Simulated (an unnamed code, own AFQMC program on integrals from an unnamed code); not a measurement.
# PtH2O (singlet): quantum Monte Carlo beside coupled cluster, def2-TZVPP, part 2 of 2

unnamed code, Gaussian basis, and an in-house AFQMC program on its integrals; all values are calculated; def2-TZVPP, frozen cores. Earlier steps stand in the parts before.

## (13) CCSD(T) on UHF

File in.yaml:

```yaml
crystal:
  periodic: [false, false, false]
  atoms:
    - {symbol: Pt, position_ang: [0.004818, 0.000000, 0.174084]}
    - {symbol: O, position_ang: [-0.110390, 0.000000, -1.857469]}
    - {symbol: H, position_ang: [0.409891, -0.777259, -2.104556]}
    - {symbol: H, position_ang: [0.409892, 0.777259, -2.104556]}
basis:
  gaussian: {orbitals: def2-TZVPP}
magnetization: {spin_polarized: true, initial_magnetization: 0}
correlation: {method: ccsd_t, electrons: outside_noble_gas, hamiltonian_folder: ham}
```

Launch:

```
$ dft run in.yaml --threads 1 --pin off --events-out ev --progress --plain --max-ram 16896MiB --backend cuda --devices 0, --max-vram 18GiB
```

Log (excerpt; [...] marks lines left out):

```text
Functional definition: HF
  name "HF"
  cite "Fock, Z. Phys. 61, 126 (1930) doi:10.1007/BF01340294"
  parent pbe
[...]
748 factors; integrals over basis functions are off by at most 8.8e-4 eV
[...]
mean field -5290.98394863 eV, -194.4400737546 hartree, gradient 1.8e-6 eV, S^2 0.690695; 25 other end points of the search recorded, 0 dependent functions left out
determinant -5290.98394863 eV, -194.4400737546 hartree, with singles and doubles -5307.07056310 eV, -195.0312459322 hartree
determinant -5290.56210934 eV, -194.4245714463 hartree, with singles and doubles -5306.21519264 eV, -194.9998116476 hartree
determinant -5290.30434941 eV, -194.4150989436 hartree, with singles and doubles -5306.01194812 eV, -194.9923425495 hartree
determinant -5290.18773802 eV, -194.4108135541 hartree, with singles and doubles -5305.86403848 eV, -194.9869069702 hartree
[...]
determinant -5287.83660176 eV, -194.3244108902 hartree, with singles and doubles -5302.74053216 eV, -194.8721202304 hartree
determinant -5287.75193256 eV, -194.3212993546 hartree, with singles and doubles -5302.64241385 eV, -194.8685144487 hartree
determinant -5290.69173413 eV, -194.4293350697 hartree, with singles and doubles -5307.15539916 eV, -195.0343635999 hartree
5 core orbitals not correlated: weight in the atoms' cores, before any rotation towards them, 0.999 or more for the frozen orbitals, at most 0.000 for the correlated occupied ones
reference -5290.98394863 eV, -194.4400737546 hartree; 9, 9 occupied and 101, 101 virtual orbitals, 748 factors
second order -16.38011429 eV of doubles, -0.00000000 eV of singles
cycle   1  -16.00800222 eV  change   -6.4e-1 eV  update   2.3e-2
[...]
cycle  19  -16.08065066 eV  change    6.8e-6 eV  update   4.8e-6
perturbative correction -0.66512755 eV, -0.0244429867 hartree
Total energy: -5307.72972685 eV, -195.0554697531 hartree
```

It took 15 s on 1 × NVIDIA H100 80GB HBM3 with 1 thread of AMD EPYC 7R13 (Zen 3), shared host; peak host memory 1.6 GiB.

From the report: ⟨S²⟩ of the determinant 0.691 (pure singlet: 0.00); correlation -16.7458 eV; T1 0.070; largest double amplitude 0.05. The determinant is far from a pure spin state, so its energy mixes those of several spin states (harmless only where they are near-degenerate, as at dissociation).

This run also writes the integrals to the folder ham.

## (14) Phaseless AFQMC, CISD trial on UHF

It reads the integrals that the CCSD(T) run on this determinant wrote.

Launch:

```
$ afqmc ham --method phaseless --trial cisd --walkers 2700 --populations 20 --least-time 60 --time-step 0.005 --steps-per-block 50 --equilibration-blocks 40 --max-blocks 4000 --target-error 0.00026 --factor-cut 1e-05 --start spin_pure --seed 5338 --release-times 0.24,0.6,1.2,1.8,2.6 --release-step 0.04 --release-every 4 --taylor-order 6
```

Log:

```text
orbitals 110  electrons 9 9  factors 748 of 748
reference energy -194.44007375 Eh
CCSD correlation -0.59095275 Eh in 23 cycles, weight of the determinant in the CISD state 0.7222
energy of the start -194.899250 Eh
 block  time / (1/Eh)  mean weight  energy / Eh
     1     0.250  1.0008  -194.987210
     2     0.500  1.0013  -195.022618
     3     0.750  1.0000  -195.034763
     4     1.000  1.0006  -195.043965
     5     1.250  0.9997  -195.048999
     6     1.500  0.9998  -195.052668
     7     1.750  1.0004  -195.049461
     8     2.000  1.0010  -195.051242
     9     2.250  0.9997  -195.051887
    10     2.500  0.9994  -195.053514
    11     2.750  1.0003  -195.051914
    13     3.250  1.0001  -195.053949
    15     3.750  1.0004  -195.054763
    17     4.250  0.9993  -195.062191
    19     4.750  1.0003  -195.059279
    21     5.250  0.9991  -195.060495
    23     5.750  1.0003  -195.057116
    25     6.250  0.9993  -195.056204
    27     6.750  1.0001  -195.056688
    29     7.250  0.9997  -195.061037
    31     7.750  1.0002  -195.055563
    33     8.250  1.0000  -195.060407
    35     8.750  1.0010  -195.059445
    37     9.250  0.9994  -195.060453
    39     9.750  1.0000  -195.057818
    41    10.250  0.9995  -195.054123
    43    10.750  1.0008  -195.054630
    45    11.250  1.0000  -195.054844
    47    11.750  0.9996  -195.060105
    49    12.250  1.0005  -195.056495
    51    12.750  0.9998  -195.056473
    53    13.250  0.9999  -195.056382
    55    13.750  0.9993  -195.053471
    57    14.250  1.0000  -195.059469
    59    14.750  1.0003  -195.054904
    61    15.250  1.0003  -195.056723
    63    15.750  1.0008  -195.060410
    65    16.250  0.9994  -195.054953
    67    16.750  1.0003  -195.057019
    69    17.250  0.9996  -195.056053
    71    17.750  1.0003  -195.057245
    73    18.250  1.0004  -195.057814
    75    18.750  1.0004  -195.057369
    77    19.250  0.9990  -195.058394
    79    19.750  1.0004  -195.061488
    81    20.250  1.0002  -195.059912
    83    20.750  0.9993  -195.057498
    85    21.250  0.9994  -195.058499
    87    21.750  1.0003  -195.053059
error from the spread of 20 populations
released: time / (1/Eh)  energy / Eh  error  mean overlap
  0.24  -195.058622  0.000777  0.9909
  0.60  -195.058499  0.000599  0.9881
  1.20  -195.058061  0.001353  0.9857
  1.80  -195.059457  0.001953  0.9587
  2.60  -195.060835  0.003003  0.9326
energy -195.057144 +/- 0.000649 Eh
```

Hardware: 1 × NVIDIA H100 80GB HBM3 with 2 threads of AMD EPYC 7R13 (Zen 3), shared host.

Energy -5307.7753 ± 0.0177 eV. Caveats: constraint bias not in the error; error above the target.

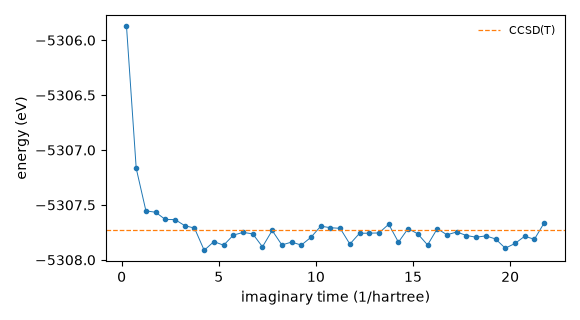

Block energies along the walk.

## (15) All levels side by side

On the RHF determinant, counted from CCSD(T) (a yardstick, not exact):

```tsv
level	energy (eV)	from CCSD(T) (meV)	statistical error (meV)
HF	-5290.6917	+17125.9	
MP2	-5307.8269	-9.3	
CCSD	-5307.0885	+729.1	
CCSD(T)	-5307.8176	0.0	
Phaseless AFQMC, CISD trial, step 0.005, 2700 walkers	-5307.8155	+2.1	8.5
Phaseless AFQMC, single-determinant trial, step 0.005, 2700 walkers	-5307.9913	-173.7	35.0
```

On the UHF determinant, counted from CCSD(T) (a yardstick, not exact):

```tsv
level	energy (eV)	from CCSD(T) (meV)	statistical error (meV)
HF	-5290.9839	+16745.8	
MP2	-5307.3641	+365.7	
CCSD	-5307.0646	+665.1	
CCSD(T)	-5307.7297	0.0	
Phaseless AFQMC, CISD trial, step 0.005, 2700 walkers	-5307.7753	-45.6	17.7
```

The functionals' totals stand on their own zeros and serve differences with other points: PBE -5325.622 eV; r2SCAN -5326.816 eV; PBE0 -5324.099 eV; B3LYP -5327.884 eV; wB97M-V -5323.315 eV; B2PLYP -5319.470 eV.

## (16) Outcome

The summary covers parts 1 to 2.

```
                                                     quantity              value
              Phaseless AFQMC, CISD trial on RHF from CCSD(T)     +2.1 ± 8.5 meV
Phaseless AFQMC, single-determinant trial on RHF from CCSD(T)  -173.7 ± 35.0 meV
              Phaseless AFQMC, CISD trial on UHF from CCSD(T)   -45.6 ± 17.7 meV
```

**Reading.** On RHF the phaseless walk with the CISD trial lies +2.1 meV from CCSD(T), within three error bars. A single-determinant trial moves the result by -175.8 meV. On UHF the phaseless walk with the CISD trial lies -45.6 meV from CCSD(T), within three error bars. Error bars are statistical and leave out the constraint, the time step and what remains of the start. Pt carries a core potential, and spin-orbit coupling is left out.
